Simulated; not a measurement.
# C₂H₇NOSi: single points with varied inputs, part 2 of 2

Gaussian basis; the settings change from run to run. The steps go on from the part before.

**7. wPBEh/def2-TZVPP**

This run has atoms shaken by 0.08 Å.

Contents of in.yaml:

```yaml
crystal:
  periodic: [false, false, false]
  atoms:
    - {symbol: C, position_ang: [-1.822033, 0.227043, 0.853674]}
    - {symbol: N, position_ang: [-0.497583, 0.278890, 0.298802]}
    - {symbol: C, position_ang: [0.231006, -0.677139, -0.263109]}
    - {symbol: O, position_ang: [-0.009744, -1.775637, 0.126306]}
    - {symbol: Si, position_ang: [1.999422, -0.146365, -0.870362]}
    - {symbol: H, position_ang: [-2.531710, 0.675177, 0.349344]}
    - {symbol: H, position_ang: [-2.025814, -0.916165, 0.770848]}
    - {symbol: H, position_ang: [-1.813075, 0.537246, 2.000866]}
    - {symbol: H, position_ang: [-0.072553, 1.333211, 0.162794]}
    - {symbol: H, position_ang: [2.077260, 1.307196, -1.056776]}
    - {symbol: H, position_ang: [1.970276, -0.722182, -2.267293]}
    - {symbol: H, position_ang: [2.912290, -0.852051, -0.129068]}
basis:
  gaussian: {orbitals: def2-TZVPP}
hamiltonian: {xc: {name: wPBEh}}
output: {forces: true}
```

Run with:

```console
$ dft run in.yaml --threads 4 --pin off --events-out ev --progress --plain --max-ram 10444MiB
```

Log, cut to the lines that bear on the results:

```text
Functional definition: wPBEh
  name "wPBEh"
  cite "Heyd, Scuseria & Ernzerhof, J. Chem. Phys. 118, 8207 (2003) doi:10.1063/1.1564060"
  cite "Krukau, Vydrov, Izmaylov & Scuseria, J. Chem. Phys. 125, 224106 (2006) doi:10.1063/1.2404663"
  cite "Heyd & Scuseria, J. Chem. Phys. 120, 7274 (2004) doi:10.1063/1.1668634"
  cite "Ernzerhof & Perdew, J. Chem. Phys. 109, 3313 (1998) doi:10.1063/1.476928"
  cite "Perdew, Burke & Ernzerhof, Phys. Rev. Lett. 77, 3865 (1996) doi:10.1103/PhysRevLett.77.3865"
  parent pbe
[...]
1370 factors; their error is unknown
122 factors; integrals over basis functions are off by at most 5.6e-7 eV
[...]
mean field -13594.61504216 eV, -499.5928880384 hartree, gradient 5.1e-5 eV, S^2 0.000000; 0 other end points of the search recorded, 0 dependent functions left out
[...]
Atom 2 at     0.231006    -0.677139    -0.263109 Å, force     1.412306     1.196966     2.243970 eV/Å
Atom 3 at    -0.009744    -1.775637     0.126306 Å, force    -0.175066    -3.986569    -0.989595 eV/Å
Atom 4 at     1.999422    -0.146365    -0.870362 Å, force    -2.704874    -0.065605    -2.938524 eV/Å
Atom 5 at    -2.531710     0.675177     0.349344 Å, force    -3.339354     2.802463    -2.684598 eV/Å
Atom 6 at    -2.025814    -0.916165     0.770848 Å, force    -0.058209     1.840958     0.646631 eV/Å
Atom 7 at    -1.813075     0.537246     2.000866 Å, force    -0.145698    -0.651443    -2.388119 eV/Å
Atom 8 at    -0.072553     1.333211     0.162794 Å, force    -1.682316    -3.572082     0.221411 eV/Å
Atom 9 at     2.077260     1.307196    -1.056776 Å, force     0.302099     0.360982     0.343832 eV/Å
Atom 10 at     1.970276    -0.722182    -2.267293 Å, force     0.348139     0.193248     0.297215 eV/Å
Atom 11 at     2.912290    -0.852051    -0.129068 Å, force     1.774544    -0.877885     1.532914 eV/Å
Dipole moment:    -0.009392     0.742072     0.046690 e Å
```

Run time: 5.5 s. Hardware: 4 threads of Arm Neoverse V1, shared host; peak memory 0.77 GiB.

Largest force 8.019 eV/Å, dipole 3.57 D.

**8. wB97X/6-31G**

Contents of in.yaml:

```yaml
crystal:
  periodic: [false, false, false]
  atoms:
    - {symbol: C, position_ang: [-1.827812, 0.219144, 0.925156]}
    - {symbol: N, position_ang: [-0.546939, 0.436153, 0.297682]}
    - {symbol: C, position_ang: [0.240580, -0.575829, -0.138873]}
    - {symbol: O, position_ang: [-0.060952, -1.753240, -0.041116]}
    - {symbol: Si, position_ang: [1.918302, -0.128193, -0.953761]}
    - {symbol: H, position_ang: [-2.631781, 0.690233, 0.354219]}
    - {symbol: H, position_ang: [-1.998825, -0.855641, 0.957629]}
    - {symbol: H, position_ang: [-1.839806, 0.612019, 1.944887]}
    - {symbol: H, position_ang: [-0.215523, 1.377359, 0.175137]}
    - {symbol: H, position_ang: [2.128434, 1.348010, -0.994026]}
    - {symbol: H, position_ang: [1.914134, -0.665371, -2.334955]}
    - {symbol: H, position_ang: [2.997088, -0.759944, -0.157878]}
basis:
  gaussian: {orbitals: 6-31G}
hamiltonian: {xc: {name: wB97X}}
output: {forces: true}
```

The command is unchanged.

Log, cut to the lines that bear on the results:

```text
Functional definition: wB97X
  name "wB97X"
  cite "Chai & Head-Gordon, J. Chem. Phys. 128, 084106 (2008) doi:10.1063/1.2834918"
  cite "Becke, J. Chem. Phys. 107, 8554 (1997) doi:10.1063/1.475007"
[...]
  # The coefficients of nought are those of the uniform gas.
[...]
      + exact_x_lr(omega)
[...]
      + integral(e_c_pw_opposite_spin*poly(b97_u_opposite, 1, cos1, cos2, cos3, cos4))
825 factors; integrals over basis functions are off by at most 1.9e-4 eV
310 factors; integrals over basis functions are off by at most 4.2e-6 eV
[...]
mean field -13597.66396337 eV, -499.7049338260 hartree, gradient 3.5e-5 eV, S^2 0.000000; 0 other end points of the search recorded, 0 dependent functions left out
[...]
reference -13597.66393587 eV, -499.7049328155 hartree; 24, 24 occupied and 39, 39 virtual orbitals, 825 factors
Total energy: -13597.66393587 eV, -499.7049328155 hartree
[...]
Atom 2 at     0.240580    -0.575829    -0.138873 Å, force     0.605377     1.611963    -0.229611 eV/Å
Atom 3 at    -0.060952    -1.753240    -0.041116 Å, force    -0.629423    -2.266783     0.212480 eV/Å
Atom 4 at     1.918302    -0.128193    -0.953761 Å, force     0.122872     0.056186    -0.058545 eV/Å
Atom 5 at    -2.631781     0.690233     0.354219 Å, force    -0.059142     0.002765    -0.015638 eV/Å
Atom 6 at    -1.998825    -0.855641     0.957629 Å, force    -0.035733    -0.083649     0.013704 eV/Å
Atom 7 at    -1.839806     0.612019     1.944887 Å, force    -0.022750    -0.000565     0.056537 eV/Å
Atom 8 at    -0.215523     1.377359     0.175137 Å, force    -0.057458     0.099686     0.032666 eV/Å
Atom 9 at     2.128434     1.348010    -0.994026 Å, force     0.032779     0.236616    -0.006034 eV/Å
Atom 10 at     1.914134    -0.665371    -2.334955 Å, force     0.006643    -0.084364    -0.212676 eV/Å
Atom 11 at     2.997088    -0.759944    -0.157878 Å, force     0.170232    -0.098942     0.116666 eV/Å
Dipole moment:    -0.095632     0.766435     0.081601 e Å
```

Wall time 2.7 s (4 threads of Arm Neoverse V1, shared host).

Largest force 2.362 eV/Å, dipole 3.73 D.

**9. B97/def2-SVP**

This run has charge +1, multiplicity 2, relativity set to none, high accuracy.

in.yaml: that of step 8 with these lines changed.

```diff
@@ -16,4 +16,7 @@
 basis:
-  gaussian: {orbitals: 6-31G}
-hamiltonian: {xc: {name: wB97X}}
+  gaussian: {orbitals: def2-SVP}
+total_charge: 1
+magnetization: {spin_polarized: true, initial_magnetization: 1}
+hamiltonian: {xc: {name: B97}, pseudopotentials: {relativity: none}}
+accuracy: high
 output: {forces: true}
```

Same command.

Log, cut to the lines that bear on the results:

```text
Functional definition: B97
  name "B97"
  cite "Becke, J. Chem. Phys. 107, 8554 (1997) doi:10.1063/1.475007"
[...]
      + integral(e_c_pw_opposite_spin*poly(b97_u_opposite, cos0, cos1, cos2))
2608 factors; integrals over basis functions are off by at most 8.8e-9 eV
[...]
mean field -13584.08428718 eV, -499.2058899308 hartree, gradient 6.9e-8 eV, S^2 0.755474; 2 other end points of the search recorded, 0 dependent functions left out
[...]
reference -13584.08428947 eV, -499.2058900149 hartree; 24, 23 occupied and 85, 86 virtual orbitals, 2608 factors
Total energy: -13584.08428947 eV, -499.2058900149 hartree
Atom 0 at    -1.827812     0.219144     0.925156 Å, force    -0.553760    -0.299445     0.264009 eV/Å
Atom 1 at    -0.546939     0.436153     0.297682 Å, force     1.416914    -1.488171    -0.772767 eV/Å
Atom 2 at     0.240580    -0.575829    -0.138873 Å, force    -2.304346     2.577619     1.261442 eV/Å
Atom 3 at    -0.060952    -1.753240    -0.041116 Å, force     0.204553    -1.277202    -0.158756 eV/Å
Atom 4 at     1.918302    -0.128193    -0.953761 Å, force     2.419559     0.060757    -1.200153 eV/Å
Atom 5 at    -2.631781     0.690233     0.354219 Å, force    -0.150230     0.188653    -0.231304 eV/Å
Atom 6 at    -1.998825    -0.855641     0.957629 Å, force    -0.248580    -0.312793     0.107456 eV/Å
Atom 7 at    -1.839806     0.612019     1.944887 Å, force     0.100385     0.163907     0.272951 eV/Å
Atom 8 at    -0.215523     1.377359     0.175137 Å, force     0.269539     0.609054    -0.106824 eV/Å
Atom 9 at     2.128434     1.348010    -0.994026 Å, force    -0.584063     0.030858     0.291576 eV/Å
Atom 10 at     1.914134    -0.665371    -2.334955 Å, force    -0.329625    -0.122531     0.046132 eV/Å
Atom 11 at     2.997088    -0.759944    -0.157878 Å, force    -0.240348    -0.130707     0.226239 eV/Å
Dipole moment:    -0.084876     0.502970     0.064654 e Å
```

Run time: 35 s. Hardware: 4 threads of Arm Neoverse V1, shared host; peak memory 1.1 GiB.

Largest force 3.680 eV/Å, ⟨S²⟩ 0.755.

**10. B97/6-31G**

in.yaml: that of step 9 with these lines changed.

```diff
@@ -16,7 +16,4 @@
 basis:
-  gaussian: {orbitals: def2-SVP}
-total_charge: 1
-magnetization: {spin_polarized: true, initial_magnetization: 1}
-hamiltonian: {xc: {name: B97}, pseudopotentials: {relativity: none}}
-accuracy: high
+  gaussian: {orbitals: 6-31G}
+hamiltonian: {xc: {name: B97}}
 output: {forces: true}
```

Same command.

Log, cut to the lines that bear on the results:

```text
Functional definition: B97
  name "B97"
  cite "Becke, J. Chem. Phys. 107, 8554 (1997) doi:10.1063/1.475007"
[...]
      + integral(e_c_pw_opposite_spin*poly(b97_u_opposite, cos0, cos1, cos2))
825 factors; integrals over basis functions are off by at most 1.9e-4 eV
[...]
mean field -13596.49525846 eV, -499.6619847130 hartree, gradient 1.3e-5 eV, S^2 0.000000; 0 other end points of the search recorded, 0 dependent functions left out
[...]
reference -13596.49527975 eV, -499.6619854951 hartree; 24, 24 occupied and 39, 39 virtual orbitals, 825 factors
Total energy: -13596.49527975 eV, -499.6619854951 hartree
Atom 0 at    -1.827812     0.219144     0.925156 Å, force    -0.462778    -0.034425     0.228291 eV/Å
Atom 1 at    -0.546939     0.436153     0.297682 Å, force     0.118579     0.734129    -0.026048 eV/Å
Atom 2 at     0.240580    -0.575829    -0.138873 Å, force     0.759982     1.656372    -0.304437 eV/Å
Atom 3 at    -0.060952    -1.753240    -0.041116 Å, force    -0.705143    -2.759023     0.228294 eV/Å
Atom 4 at     1.918302    -0.128193    -0.953761 Å, force     0.224807     0.138850    -0.105624 eV/Å
Atom 5 at    -2.631781     0.690233     0.354219 Å, force    -0.151048     0.059920    -0.061320 eV/Å
Atom 6 at    -1.998825    -0.855641     0.957629 Å, force    -0.058574    -0.150351     0.021878 eV/Å
Atom 7 at    -1.839806     0.612019     1.944887 Å, force    -0.039676     0.049219     0.161843 eV/Å
Atom 8 at    -0.215523     1.377359     0.175137 Å, force    -0.009453     0.234245     0.014908 eV/Å
Atom 9 at     2.128434     1.348010    -0.994026 Å, force     0.085613     0.292892    -0.029861 eV/Å
Atom 10 at     1.914134    -0.665371    -2.334955 Å, force     0.019966    -0.102129    -0.262954 eV/Å
Atom 11 at     2.997088    -0.759944    -0.157878 Å, force     0.217725    -0.119698     0.135029 eV/Å
Dipole moment:    -0.129001     0.748149     0.097399 e Å
```

Wall time 2.6 s (4 threads of Arm Neoverse V1, shared host).

Largest force 2.857 eV/Å, dipole 3.68 D.

**11. All runs side by side**

| level | charge | multiplicity | geometry | functions | energy (eV) | time |
| --- | --- | --- | --- | --- | --- | --- |
| B3LYP5/def2-SVPD | 1 | 2 | relaxed | 163 | -13583.238 | 18 s |
| B2PLYP/def2-mTZVP | 0 | 1 | relaxed | 124 | -13595.165 | 5.5 s |
| PBEsol/cc-pVDZ | 0 | 1 | relaxed | 109 | -13555.383 | 1.2 s |
| PBE-QIDH/6-31++G** | -1 | 2 | relaxed | 141 | -13587.335 | 28 s |
| wB97M-V/cc-pVTZ | 0 | 3 | relaxed | 252 | -13597.535 | 48 s |
| wPBEh/def2-TZVPP | 0 | 1 | shaken | 264 | -13594.615 | 5.5 s |
| wB97X/6-31G | 0 | 1 | relaxed | 63 | -13597.664 | 2.7 s |
| B97/def2-SVP | 1 | 2 | relaxed | 109 | -13584.084 | 35 s |
| B97/6-31G | 0 | 1 | relaxed | 63 | -13596.495 | 2.6 s |

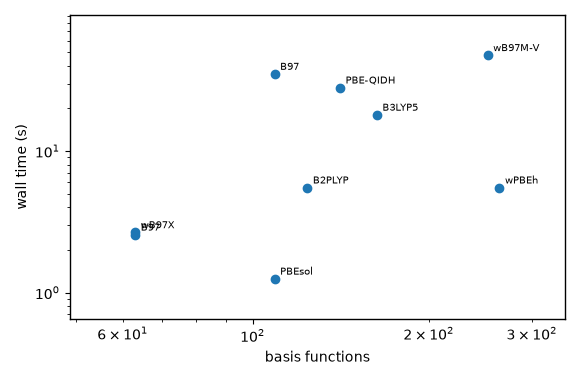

Wall time against the number of basis functions (shared host).

**12. Summary of results**

This closing draws on all 2 parts.

| quantity | value |
| --- | --- |
| runs | 9 |
| quickest | PBEsol/cc-pVDZ, 1.2 s |
| slowest | wB97M-V/cc-pVTZ, 48 s |
| spread of total energies, same state and geometry | 42.3 eV |
| dipole, same state and geometry | 3.32 to 3.73 D |

**Reading.** wB97M-V/cc-pVTZ took 38 times as long as PBEsol/cc-pVDZ. The jobs differ in tasks and options as well as level. The totals spread over 42 eV; they can't be compared across methods or bases. At the PBE0-D4/def2-TZVP geometry and in the same state, the sound runs without point charges leave forces up to 2.86 eV/Å (B97/6-31G), against 8.0 eV/Å where the atoms were moved. At that geometry and state the dipole changes by 12 % between the lowest and highest value.
